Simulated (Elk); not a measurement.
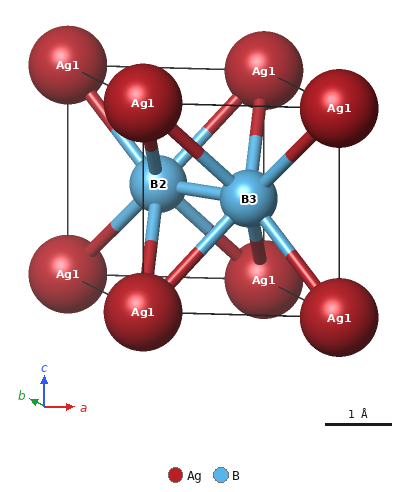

*The input geometry (ball-and-stick view of the cell of the calculation, seen slightly off an axis; atoms are numbered from 1 in the order of the input).*

Near neighbours in the crystal (not all of them lie inside the picture): Ag has 12 B at 2.37 Å; B has 6 Ag at 2.37 Å and 3 B at 1.73 Å.

**Density-of-states calculation of AgB2**

- system: AgB2 (P6/mmm, 3 atoms in the cell)
- method: DFT, PBEsol, all-electron APW+lo, core hole, Dirac cores, scalar-relativistic bands, no spin polarisation (Elk 11.2.3 (patched build))

The structure derives from an entry of the Crystallography Open Database. It belongs to a series of runs on one base structure; here: hole of 1 electron in 1s of atom 2 (B).

The input (elk.in):
```
tasks
  0
  10

xctype
  22

rgkmax
  7.0

gmaxvr
  12.0

lmaxapw
  8

lmaxo
  6

lmaxi
  3

nrmtscf
  1.5

nempty
  10

epspot
  1e-06

epsengy
  1e-05

maxscl
  120

lradstp
  4

swidth
  0.003

sppath
  './'

avec
  5.66917837388 0.00000000000 0.00000000000
  -2.83458918694 4.90965249045 0.00000000000
  0.00000000000 0.00000000000 6.12271264379

atoms
  3
  'Ag.in'
  1
  0.000000000000 0.000000000000 0.000000000000   0.000 0.000 0.000
  'B_h1.in'
  1
  0.333333333000 0.666666667000 0.500000000000   0.000 0.000 0.000
  'B.in'
  1
  0.666666667000 0.333333333000 0.500000000000   0.000 0.000 0.000

ngridk
  10 10 8

wplot
  150 100 1
  -0.45 0.75
```

Species file Ag.in:
```
 'Ag'                                       : spsymb
 'silver'                                   : spname
  -47.0000                                  : spzn
   196631.6998                              : spmass
  0.291730E-06    2.2400    45.2731    600    : rminsp, rmt, rmaxsp, nrmt
  15                                        : nstsp
   1   0   1   2.00000  T                   : nsp, lsp, ksp, occsp, spcore
   2   0   1   2.00000  T
   2   1   1   2.00000  T
   2   1   2   4.00000  T
   3   0   1   2.00000  T
   3   1   1   2.00000  T
   3   1   2   4.00000  T
   3   2   2   4.00000  T
   3   2   3   6.00000  T
   4   0   1   2.00000  F
   4   1   1   2.00000  F
   4   1   2   4.00000  F
   4   2   2   4.00000  F
   4   2   3   6.00000  F
   5   0   1   1.00000  F
   1                                        : apword
    0.1500   0  F                           : apwe0, apwdm, apwve
   0                                        : nlx
   6                                        : nlorb
   0   2                                    : lorbl, lorbord
    0.1500   0  F                           : lorbe0, lorbdm, lorbve
    0.1500   1  F
   1   2                                    : lorbl, lorbord
    0.1500   0  F                           : lorbe0, lorbdm, lorbve
    0.1500   1  F
   2   2                                    : lorbl, lorbord
    0.1500   0  F                           : lorbe0, lorbdm, lorbve
    0.1500   1  F
   0   2                                    : lorbl, lorbord
    0.1500   0  F                           : lorbe0, lorbdm, lorbve
   -3.4920   0  T
   1   2                                    : lorbl, lorbord
    0.1500   0  F                           : lorbe0, lorbdm, lorbve
   -2.0961   0  T
   2   2                                    : lorbl, lorbord
    0.1500   0  F                           : lorbe0, lorbdm, lorbve
   -0.2735   0  T
```

Species file B.in:
```
 'B'                                        : spsymb
 'boron'                                    : spname
  -5.00000                                  : spzn
   19707.24742                              : spmass
  0.894427E-06    1.5500    45.4840    300    : rminsp, rmt, rmaxsp, nrmt
   3                                        : nstsp
   1   0   1   2.00000  T                   : nsp, lsp, ksp, occsp, spcore
   2   0   1   2.00000  F
   2   1   1   1.00000  F
   1                                        : apword
    0.1500   0  F                           : apwe0, apwdm, apwve
   0                                        : nlx
   2                                        : nlorb
   0   2                                    : lorbl, lorbord
    0.1500   0  F                           : lorbe0, lorbdm, lorbve
    0.1500   1  F
   1   2                                    : lorbl, lorbord
    0.1500   0  F                           : lorbe0, lorbdm, lorbve
    0.1500   1  F
```

Machine: 1 thread of Intel Xeon (Granite Rapids), 32 GiB of memory available, shared host.

Run as:
```bash
OMP_NUM_THREADS=1 elk
```

Standard output:
```
┌─────────────────────────────────┐
│ Elk code version 11.2.3 started │
└─────────────────────────────────┘

Info(readinput): the functional depends on the density's gradient
 twice the muffin-tin radial points are taken where nrmtscf is not given

┌──────────────────┐
│ Current task : 0 │
└──────────────────┘

Warning(gndstate): core states of species 3 leak from the muffin-tin :   0.3957657158E-03

┌───────────────────┐
│ Current task : 10 │
└───────────────────┘

Info(writedos):
 Total density of states written to TDOS.OUT

 Partial density of states written to PDOS_Sss_Aaaaa.OUT
 for all species and atoms

 Spin-quantisation axis :    0.000000000       0.000000000       1.000000000

 Eigenvalues of a random matrix symmetrised with the site
 symmetries in the Yₗₘ basis written to ELMIREP.OUT for all
 species and atoms. Degenerate eigenvalues correspond to
 irreducible representations of each site symmetry group

 Interstitial density of states written to IDOS.OUT

 Fermi energy is at zero in plots

 DOS units are states/Hartree/unit cell

┌──────────────────┐
│ Elk code stopped │
└──────────────────┘
```

INFO.OUT (set-up, first and last loops):
```
┌─────────────────────────┐
│ Elk code version 11.2.3 │
└─────────────────────────┘

All units are atomic (Hartree, Bohr, etc.)

┌─────────────────────────────────────────────────┐
│ Ground-state run starting from atomic densities │
└─────────────────────────────────────────────────┘

Lattice vectors :
   5.669178374       0.000000000       0.000000000
  -2.834589187       4.909652490       0.000000000
   0.000000000       0.000000000       6.122712644

Reciprocal lattice vectors :
   1.108306159      0.6398808591      -0.000000000
   0.000000000       1.279761718       0.000000000
   0.000000000      -0.000000000       1.026209406

Unit cell volume      :    170.4177207
Brillouin zone volume :    1.455542372

Muffin-tin inner radius fraction :   0.1000000000E-01

Nuclei treated as point charges

Species : 1 (Ag)
 parameters loaded from : Ag.in
 name : silver
 nuclear charge    :   -47.00000000
 electronic charge :    47.00000000
 atomic mass :    196631.6998
 muffin-tin radius :    2.240000000
 number of radial points in muffin-tin :    897
 inner part over the whole radius :   0.9604374586E-02
 number on inner part of muffin-tin    :    641
 approximate nuclear radius :   0.8648227117E-04
 number of mesh points to nuclear radius :    337
 atomic positions (lattice), magnetic fields (Cartesian) :
  1 :   0.00000000  0.00000000  0.00000000    0.00000000  0.00000000  0.00000000

Species : 2 (B_h1)
 parameters loaded from : B_h1.in
 name : boron
 nuclear charge    :   -5.000000000
 electronic charge :    5.000000000
 atomic mass :    19707.24742
 muffin-tin radius :    1.550000000
 number of radial points in muffin-tin :    449
 inner part over the whole radius :   0.9893514790E-02
 number on inner part of muffin-tin    :    309
 approximate nuclear radius :   0.4534157419E-04
 number of mesh points to nuclear radius :    132
 atomic positions (lattice), magnetic fields (Cartesian) :
  1 :   0.33333333  0.66666667  0.50000000    0.00000000  0.00000000  0.00000000

Species : 3 (B)
 parameters loaded from : B.in
 name : boron
 nuclear charge    :   -5.000000000
 electronic charge :    5.000000000
 atomic mass :    19707.24742
 muffin-tin radius :    1.550000000
 number of radial points in muffin-tin :    449
 inner part over the whole radius :   0.9893514790E-02
 number on inner part of muffin-tin    :    309
 approximate nuclear radius :   0.4534157419E-04
 number of mesh points to nuclear radius :    132
 atomic positions (lattice), magnetic fields (Cartesian) :
  1 :   0.66666667  0.33333333  0.50000000    0.00000000  0.00000000  0.00000000

Total number of atoms per unit cell :    3
Total muffin-tin volume :    78.27665141
 ratio of muffin-tin to unit cell volume :   0.4593222528

Spin treatment :
 spin-unpolarised

Number of Bravais lattice symmetries :   24
Number of crystal symmetries         :   12
Crystal has no inversion symmetry
Complex Hermitian eigensolver will be used

k-point grid :     10    10     8
k-point offset :    0.000000000       0.000000000       0.000000000
k-point set is reduced with full crystal symmetry group
Total number of k-points :      110

Muffin-tin radius times maximum |G+k| :    7.000000000
 using average radius
Maximum |G+k| for APW functions       :    3.932584270
Maximum (1/2)|G+k|²                   :    7.732609519
Maximum |G| for potential and density :    12.00000000
Constant for pseudocharge density :    7
 order of it for each species :   14  14  14
 order of it for pair densities of each species (exact exchange by exxq0 0: 14) :   14   6   6
Radial integration step length :    4

G-vector grid sizes :     24    24    24
Number of G-vectors :     4931

Maximum angular momentum used for
 APW functions            :    8
 outer part of muffin-tin :    6
 inner part of muffin-tin :    3

Total nuclear charge    :   -57.00000000
Total core charge       :    31.00000000
Total valence charge    :    26.00000000
Total excess charge     :    0.000000000
Total electronic charge :    57.00000000

Effective Wigner radius, rₛ :   0.8936835470

Number of empty states         :     30
Total number of valence states :     44
Total number of core states    :     32

Third-order local-orbitals added for an l without core states : T
Total number of local-orbitals :     32

Exchange-correlation functional :     22     0     0
 PBEsol, Phys. Rev. Lett. 100, 136406 (2008)
 gradient requirement :    1
 generalised gradient approximation (GGA)

Smearing type :    3
 Fermi-Dirac
Smearing width :   0.3000000000E-02
Effective electronic temperature (K) :    947.3250744

Mixing type :    3
 Broyden mixing, J. Phys. A: Math. Gen. 17, L317 (1984)

Kohn-Sham potential initialised from atomic data

┌──────────────────────────────┐
│ Self-consistent loop started │
└──────────────────────────────┘

┌─────────────────┐
│ Loop number : 1 │
└─────────────────┘

Energies :
 Fermi                       :     0.37148251516097
 sum of occupied eigenvalues :     -3193.8847809823
 electron kinetic            :      5593.5425999370
 core electron kinetic       :      5396.6953918171
 Coulomb                     :     -10797.800902016
 Coulomb potential           :     -8603.0226036610
 nuclear-nuclear             :     -642.86606192739
 electron-nuclear            :     -11721.949773654
 Hartree                     :      1567.0149335657
 Madelung                    :     -6496.2896001856
 xc potential                :     -184.40477725828
 exchange                    :     -150.20889812001
 correlation                 :     -3.2774712888445
 electron entropic           :    -0.17334997604785E-03
 total energy                :     -5357.7448448380

Charges :
 core                        :    31.00000000
 valence                     :    26.00000000
 interstitial                :    5.012800694
 muffin-tins (core leakage)
  species : 1 (Ag)
   atom 1                    :    44.51848313     ( -0.1058586982E-05)
  species : 2 (B_h1)
   atom 1                    :    3.975962164     (  0.7587661006E-04)
  species : 3 (B)
   atom 1                    :    3.492754010     (  0.4000836149E-03)
 total in muffin-tins        :    51.98719931
 total calculated charge     :    56.99925222
 total charge                :    57.00000000
 error                       :   0.7477829961E-03

┌─────────────────┐
│ Loop number : 2 │
└─────────────────┘

Energies :
 Fermi                       :     0.37154778479818
 sum of occupied eigenvalues :     -3194.0283751301
 electron kinetic            :      5593.1738594210
 core electron kinetic       :      5396.1144310681
 Coulomb                     :     -10798.204173759
 Coulomb potential           :     -8602.5613134990
 nuclear-nuclear             :     -642.86606192739
 electron-nuclear            :     -11723.227995201
 Hartree                     :      1567.8898833694
 Madelung                    :     -6496.9235170094
 xc potential                :     -184.64092105209
 exchange                    :     -150.23367481368
 correlation                 :     -3.2779011985653
 electron entropic           :    -0.18041162235068E-03
 total energy                :     -5358.5420707617

Charges :
 core                        :    31.00000000
 valence                     :    26.00000000
 interstitial                :    5.002541519
 muffin-tins (core leakage)
  species : 1 (Ag)
   atom 1                    :    44.54866862     ( -0.1058729406E-05)
  species : 2 (B_h1)
   atom 1                    :    3.958982685     (  0.7596960538E-04)
  species : 3 (B)
   atom 1                    :    3.489807171     (  0.4000976444E-03)
 total in muffin-tins        :    51.99745848
 total calculated charge     :    56.99926093
 total charge                :    57.00000000
 error                       :   0.7390682328E-03

RMS change in Kohn-Sham potential (target) :    4.545877336     (  0.1000000000E-05)
Absolute change in total energy (target)   :   0.7972259238     (  0.1000000000E-04)

[... loops left out ...]

┌──────────────────┐
│ Loop number : 16 │
└──────────────────┘

Energies :
 Fermi                       :     0.49592383011292
 sum of occupied eigenvalues :     -3190.3057815888
 electron kinetic            :      5602.8068399291
 core electron kinetic       :      5396.6086772988
 Coulomb                     :     -10805.899654907
 Coulomb potential           :     -8590.7606522828
 nuclear-nuclear             :     -642.86606192739
 electron-nuclear            :     -11750.661767134
 Hartree                     :      1587.6281741549
 Madelung                    :     -6510.5193287654
 xc potential                :     -202.35196923510
 exchange                    :     -150.74120447022
 correlation                 :     -3.2911400318193
 electron entropic           :    -0.43560551615441E-03
 total energy                :     -5357.1255950853

Charges :
 core                        :    31.00000000
 valence                     :    26.00000000
 interstitial                :    4.843431918
 muffin-tins (core leakage)
  species : 1 (Ag)
   atom 1                    :    45.27933902     ( -0.1060631515E-05)
  species : 2 (B_h1)
   atom 1                    :    3.457894427     (  0.7695737844E-04)
  species : 3 (B)
   atom 1                    :    3.419334635     (  0.3957657090E-03)
 total in muffin-tins        :    52.15656808
 total calculated charge     :    56.99943107
 total charge                :    57.00000000
 error                       :   0.5689266148E-03

RMS change in Kohn-Sham potential (target) :   0.8288249712E-06 (  0.1000000000E-05)
Absolute change in total energy (target)   :   0.8644546142E-05 (  0.1000000000E-04)

Convergence targets achieved

┌──────────────────┐
│ Loop number : 17 │
└──────────────────┘

Energies :
 Fermi                       :     0.49592383018019
 sum of occupied eigenvalues :     -3190.3057801142
 electron kinetic            :      5602.8068387844
 core electron kinetic       :      5396.6086769173
 Coulomb                     :     -10805.899652549
 Coulomb potential           :     -8590.7606541010
 nuclear-nuclear             :     -642.86606192739
 electron-nuclear            :     -11750.661760535
 Hartree                     :      1587.6281699132
 Madelung                    :     -6510.5193254988
 xc potential                :     -202.35196479759
 exchange                    :     -150.74120431958
 correlation                 :     -3.2911400311328
 electron entropic           :    -0.43560558114877E-03
 total energy                :     -5357.1255937212

Charges :
 core                        :    31.00000000
 valence                     :    26.00000000
 interstitial                :    4.843432014
 muffin-tins (core leakage)
  species : 1 (Ag)
   atom 1                    :    45.27933887     ( -0.1060631103E-05)
  species : 2 (B_h1)
   atom 1                    :    3.457894502     (  0.7695737970E-04)
  species : 3 (B)
   atom 1                    :    3.419334616     (  0.3957657158E-03)
 total in muffin-tins        :    52.15656799
 total calculated charge     :    56.99943107
 total charge                :    57.00000000
 error                       :   0.5689266789E-03

┌──────────────────────────────┐
│ Self-consistent loop stopped │
└──────────────────────────────┘

Warning : core states of species 3 leak from the muffin-tin :   0.3957657158E-03

Wrote STATE.OUT
```

File EVALCORE.OUT:
```
Species :    1 (Ag), atom :    1
 n =  1, l =  0, k =  1 :   -929.2690281
 n =  2, l =  0, k =  1 :   -136.3238221
 n =  2, l =  1, k =  1 :   -126.6652925
 n =  2, l =  1, k =  2 :   -120.2273633
 n =  3, l =  0, k =  1 :   -24.52931477
 n =  3, l =  1, k =  1 :   -20.68725331
 n =  3, l =  1, k =  2 :   -19.55101403
 n =  3, l =  2, k =  2 :   -12.74360041
 n =  3, l =  2, k =  3 :   -12.51467682

Species :    2 (B_h1), atom :    1
 n =  1, l =  0, k =  1 :   -7.262631824

Species :    3 (B), atom :    1
 n =  1, l =  0, k =  1 :   -5.900965876
```

File LINENGY.OUT:
```
Species : 1 (Ag), atom : 1
 APW functions :
  l = 0, energy derivative = 0 :   0.1500000000
  l = 1, energy derivative = 0 :   0.1500000000
  l = 2, energy derivative = 0 :   0.1500000000
  l = 3, energy derivative = 0 :   0.1500000000
  l = 4, energy derivative = 0 :   0.1500000000
  l = 5, energy derivative = 0 :   0.1500000000
  l = 6, energy derivative = 0 :   0.1500000000
  l = 7, energy derivative = 0 :   0.1500000000
  l = 8, energy derivative = 0 :   0.1500000000
 local-orbital functions :
  l.o. = 1, l = 0, energy derivative = 0 :   0.1500000000
  l.o. = 1, l = 0, energy derivative = 1 :   0.1500000000
  l.o. = 2, l = 1, energy derivative = 0 :   0.1500000000
  l.o. = 2, l = 1, energy derivative = 1 :   0.1500000000
  l.o. = 3, l = 2, energy derivative = 0 :   0.1500000000
  l.o. = 3, l = 2, energy derivative = 1 :   0.1500000000
  l.o. = 4, l = 0, energy derivative = 0 :   0.1500000000
  l.o. = 4, l = 0, energy derivative = 0 :   -2.933639579
  l.o. = 5, l = 1, energy derivative = 0 :   0.1500000000
  l.o. = 5, l = 1, energy derivative = 0 :   -1.593127126
  l.o. = 6, l = 2, energy derivative = 0 :   0.1500000000
  l.o. = 6, l = 2, energy derivative = 0 :   0.3381195639

Species : 2 (B_h1), atom : 1
 APW functions :
  l = 0, energy derivative = 0 :   0.1500000000
  l = 1, energy derivative = 0 :   0.1500000000
  l = 2, energy derivative = 0 :   0.1500000000
  l = 3, energy derivative = 0 :   0.1500000000
  l = 4, energy derivative = 0 :   0.1500000000
  l = 5, energy derivative = 0 :   0.1500000000
  l = 6, energy derivative = 0 :   0.1500000000
  l = 7, energy derivative = 0 :   0.1500000000
  l = 8, energy derivative = 0 :   0.1500000000
 local-orbital functions :
  l.o. = 1, l = 0, energy derivative = 0 :   0.1500000000
  l.o. = 1, l = 0, energy derivative = 1 :   0.1500000000
  l.o. = 2, l = 1, energy derivative = 0 :   0.1500000000
  l.o. = 2, l = 1, energy derivative = 1 :   0.1500000000
  l.o. = 3, l = 1, energy derivative = 0 :   0.1500000000
  l.o. = 3, l = 1, energy derivative = 1 :   0.1500000000
  l.o. = 3, l = 1, energy derivative = 2 :   0.1500000000

Species : 3 (B), atom : 1
 APW functions :
  l = 0, energy derivative = 0 :   0.1500000000
  l = 1, energy derivative = 0 :   0.1500000000
  l = 2, energy derivative = 0 :   0.1500000000
  l = 3, energy derivative = 0 :   0.1500000000
  l = 4, energy derivative = 0 :   0.1500000000
  l = 5, energy derivative = 0 :   0.1500000000
  l = 6, energy derivative = 0 :   0.1500000000
  l = 7, energy derivative = 0 :   0.1500000000
  l = 8, energy derivative = 0 :   0.1500000000
 local-orbital functions :
  l.o. = 1, l = 0, energy derivative = 0 :   0.1500000000
  l.o. = 1, l = 0, energy derivative = 1 :   0.1500000000
  l.o. = 2, l = 1, energy derivative = 0 :   0.1500000000
  l.o. = 2, l = 1, energy derivative = 1 :   0.1500000000
  l.o. = 3, l = 1, energy derivative = 0 :   0.1500000000
  l.o. = 3, l = 1, energy derivative = 1 :   0.1500000000
  l.o. = 3, l = 1, energy derivative = 2 :   0.1500000000
```

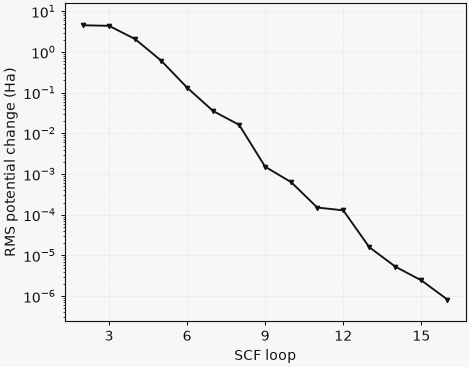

*Convergence of the self-consistent field: RMS potential change against the SCF loop.*

The residual falls at every step.

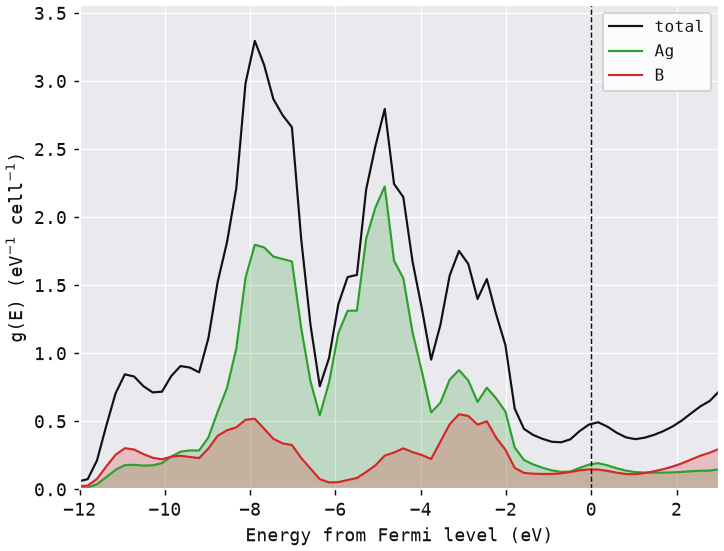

*Density of states (resolved by atom and angular momentum inside the muffin-tin spheres), with energies from the Fermi level.*

Summary:

```json
{"quantity": "outcome", "value": "converged"}
{"quantity": "space group (tolerance 0.01 Å)", "value": "P6/mmm (191)"}
{"quantity": "total energy", "value": "−5357.125594 hartree"}
{"quantity": "Fermi energy", "value": "0.495924 hartree"}
{"quantity": "wall time", "value": "41 s"}
{"quantity": "peak memory", "value": "0.08 GiB"}
```

Notes:

The program warns: core states of species 3 leak from the muffin-tin.
